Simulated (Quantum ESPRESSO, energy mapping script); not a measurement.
# CuF2 monolayer: a spin model with pencil and paper

A handful of total energies of CuF2 monolayer fix a spin model. One order is withheld as a test.

Program: Quantum ESPRESSO 7.5. Level of theory: LDA with U = 7.5 eV on Cu d, ortho-atomic projectors; plane waves, U on orthogonalised atomic orbitals unless named otherwise, collinear spin, no spin–orbit coupling. Results are calculated unless marked as measured.

## Step 1: Set-up

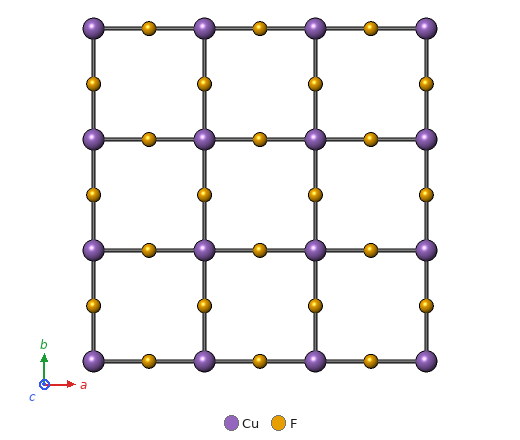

The starting structure, seen from above (copper purple, fluorine orange). 3×3×1 cells are drawn. Some periodic images of atoms are drawn too.

The cell holds 3 atoms: 1 Cu and 2 F. Cell: a = 3.733 Å, b = 3.733 Å, c = 15.000 Å, α = 90.0°, β = 90.0°, γ = 90.0°. It derives from CuF2. one layer cut from the bulk crystal, unrelaxed, 15 A of vacuum. Vacuum lies along c.

As a file:

```cif
data_structure
_symmetry_space_group_name_H-M 'P 1'
_symmetry_Int_Tables_number 1
_cell_length_a 3.7328
_cell_length_b 3.7328
_cell_length_c 15.0000
_cell_angle_alpha 90.000
_cell_angle_beta 90.000
_cell_angle_gamma 90.000
_cell_volume 209.01
loop_
_atom_site_label
_atom_site_type_symbol
_atom_site_fract_x
_atom_site_fract_y
_atom_site_fract_z
_atom_site_occupancy
Cu1 Cu 0.00000 0.00000 0.50000 1
F2 F 0.50000 0.00000 0.50000 1
F3 F 0.00000 0.50000 0.50000 1
```

The cell comes from a database of computed structures, and need not be the one that the compound takes in experiment.

The potential files are GBRV's for LDA; pw.x takes the functional from them.

## Step 2: Two of the runs

The parallel order and one order with opposed moments, in one cell and on one mesh:

pw.in reads:

```
&control
  calculation = 'scf'
  prefix = 'pw'
  outdir = './tmp/'
  pseudo_dir = './pseudo/'
  verbosity = 'low'
/
&system
  ibrav = 0
  nat = 6
  ntyp = 2
  ecutwfc = 45
  ecutrho = 360
  nbnd = 47
  occupations = 'smearing'
  smearing = 'fd'
  degauss = 0.00367493
  nspin = 2
  starting_magnetization(1) = 0.0526
/
&electrons
  conv_thr = 1.5e-08
  electron_maxstep = 120
  mixing_beta = 0.3
  mixing_mode = 'plain'
/
ATOMIC_SPECIES
  Cu 63.5460 Cu.upf
  F 18.9984 F.upf
CELL_PARAMETERS angstrom
  3.73279800 0.00000000 0.00000000
  0.00000000 7.46559600 0.00000000
  0.00000000 0.00000000 15.00000000
ATOMIC_POSITIONS crystal
  Cu 0.00000000 0.00000000 0.50000000
  Cu 0.00000000 0.50000000 0.50000000
  F 0.50000000 0.00000000 0.50000000
  F 0.50000000 0.50000000 0.50000000
  F 0.00000000 0.25000000 0.50000000
  F 0.00000000 0.75000000 0.50000000
K_POINTS automatic
  7 4 1 0 0 0
HUBBARD {ortho-atomic}
U Cu-3d 7.5
```

Run with:

```
$ OMP_NUM_THREADS=1 mpirun -n 4 pw.x -nk 4 -in pw.in > pw.out
```

Output:

```text
Program PWSCF v.7.5 starts
[...]
unit-cell volume          =    2820.8944 (a.u.)^3
     number of atoms/cell      =            6
[...]
number of electrons       =        66.00
     number of Kohn-Sham states=           47
     kinetic-energy cutoff     =      45.0000  Ry
     charge density cutoff     =     360.0000  Ry
     scf convergence threshold =      1.5E-08
[...]
xc contribution           =    -112.79244069 Ry
     ewald contribution        =     574.52304787 Ry
     Hubbard energy            =       0.12491210 Ry
     total magnetization       =     2.00 Bohr mag/cell
     absolute magnetization    =     2.10 Bohr mag/cell
     convergence has been achieved in  12 iterations
=------------------------------------------------------------------------------=
   JOB DONE.
=------------------------------------------------------------------------------=
[key lines of the parts left out:]
!    total energy              =   -1001.03611615 Ry
the Fermi energy is    -4.1778 ev
```

Wall time 80 s (4 MPI ranks of Arm Neoverse V2, shared host); peak memory 2.2 GiB; 5.3 min of CPU time.

Edit pw.in of step 2 so:

```diff
@@ -10,6 +10,6 @@
   nat = 6
-  ntyp = 2
+  ntyp = 3
   ecutwfc = 45
   ecutrho = 360
-  nbnd = 47
+  nbnd = 46
   occupations = 'smearing'
@@ -19,2 +19,3 @@
   starting_magnetization(1) = 0.0526
+  starting_magnetization(2) = -0.0526
 /
@@ -27,3 +28,4 @@
 ATOMIC_SPECIES
-  Cu 63.5460 Cu.upf
+  Cu1 63.5460 Cu.upf
+  Cu2 63.5460 Cu.upf
   F 18.9984 F.upf
@@ -34,4 +36,4 @@
 ATOMIC_POSITIONS crystal
-  Cu 0.00000000 0.00000000 0.50000000
-  Cu 0.00000000 0.50000000 0.50000000
+  Cu1 0.00000000 0.00000000 0.50000000
+  Cu2 0.00000000 0.50000000 0.50000000
   F 0.50000000 0.00000000 0.50000000
@@ -43,2 +45,3 @@
 HUBBARD {ortho-atomic}
-U Cu-3d 7.5
+U Cu1-3d 7.5
+U Cu2-3d 7.5
```

Output:

```text
[banner, memory and clock lines left out]
Program PWSCF v.7.5 starts
[...]
unit-cell volume          =    2820.8944 (a.u.)^3
     number of atoms/cell      =            6
[...]
number of electrons       =        66.00
     number of Kohn-Sham states=           46
     kinetic-energy cutoff     =      45.0000  Ry
     charge density cutoff     =     360.0000  Ry
[...]
The total energy is F=E-TS. E is the sum of the following terms:
     one-electron contribution =   -2935.76626921 Ry
     hartree contribution      =    1472.85701178 Ry
     xc contribution           =    -112.79235853 Ry
     ewald contribution        =     574.52304787 Ry
     Hubbard energy            =       0.13474412 Ry
     total magnetization       =     0.00 Bohr mag/cell
     absolute magnetization    =     1.96 Bohr mag/cell
     convergence has been achieved in  15 iterations
[key lines of the parts left out:]
!    total energy              =   -1001.04382397 Ry
the Fermi energy is    -4.4269 ev
```

It took 1.8 min on 4 MPI ranks; peak memory 2.2 GiB; 7 min of CPU time.

At zero occupation width the energies are -13619.79020 and -13619.89507 eV for 2 Cu atoms, so ΔE = 1000 × (-13619.89507 − (-13619.79020)) / 2 = -52.44 meV a magnetic atom.

## Step 3: The orders used, and who is opposed

Each order is measured in this way from the parallel run of its own cell. n counts, for a mean magnetic atom, the neighbours of each shell whose moment is opposed.

| order | ΔE (meV) | n at 3.73 Å (of 4) | n at 5.28 Å (of 4) |
| --- | --- | --- | --- |
| compensated +− in cell A | -52.44 | 2 | 4 |
| compensated +− in cell B | -96.00 | 4 | 0 |
| uncompensated ++− in cell C | ? | 2.67 | 1.33 |

Wanted: the couplings, and ΔE of the order “uncompensated ++− in cell C”.

## Step 4: The equations

With E = −Σ J e·e over ordered pairs of unit vectors, an atom's energy is −Σ J (z − 2n), since each opposed neighbour turns +1 into −1. Against the parallel order, ΔE = 2 Σ n J:

- 4 J₁ + 8 J₂ = -52.44
- 8 J₁ = -96.00

Cramer's rule: the determinant of the left side is D = -64.00; with the column of each J replaced by the energies it is D₁ = 768.0 and D₂ = 35.52. So J₁ = -12 meV and J₂ = -0.555 meV.

## Step 5: The order left out

ΔE = 5.34 × (-12) + 2.66 × (-0.555) = -65.56 meV.

## Step 6: Mean-field temperature

In the lowest order (compensated +− in cell B) a spin feels the field h = 2 J₀ m with J₀ = Σ J (z − 2n) = (-12) × (-4) + (-0.555) × (4) = 45.78 meV. For classical unit spins m ≈ h/3k_BT near the transition, so k_BT = 2 J₀/3 and T = 2 × 45.78 / (3 × 0.08617) = 354 K.

## Step 7: What came out

| Item | Value |
| --- | --- |
| J₁, Cu–Cu at 3.73 Å | -12 meV |
| J₂, Cu–Cu at 5.28 Å | -0.555 meV |
| ΔE predicted for the withheld order | -65.6 meV |
| ΔE of the withheld run | -67.6 meV |
| mean-field temperature by hand | 354 K |

**Reading.** The hand solution predicts -65.56 meV and the withheld run gave -67.63 meV, a miss of 2.07 meV on a scale of 96.0 meV, so these shells carry the energies well. A least-squares fit to all 3 orders gives -12.1 and -0.571 meV. The least-squares couplings give 357 K in mean field. These couplings act within layers or chains, so the value is a scale of energy and no ordering temperature. This set was picked because its moments stay put and its equations are well conditioned; many sets are less well behaved. Shells left out of the hand model add to these values wherever the orders used reverse them, so each J is partly a sum. A fit with one more shell, at 7.47 Å, gives -12, -0.55 and -0.40 meV and 342 K in mean field.

[Logs and program files are shortened in this print: banners, set-up blocks, solver, clock and traceback lines can be left out without a mark of their own.]

[Logs are printed without paths, hosts, clocks, repeated set-up lines and the standing remarks that a program may print on its own settings, such as how far it seeks lower states.]

[Hosts, paths, dates, database ids (printed as entryN), source tags and the programs' standing remarks are cut or masked in the printed files.]

[Where a cell is said to come from a database of computed structures, the database is the Materials Project.]
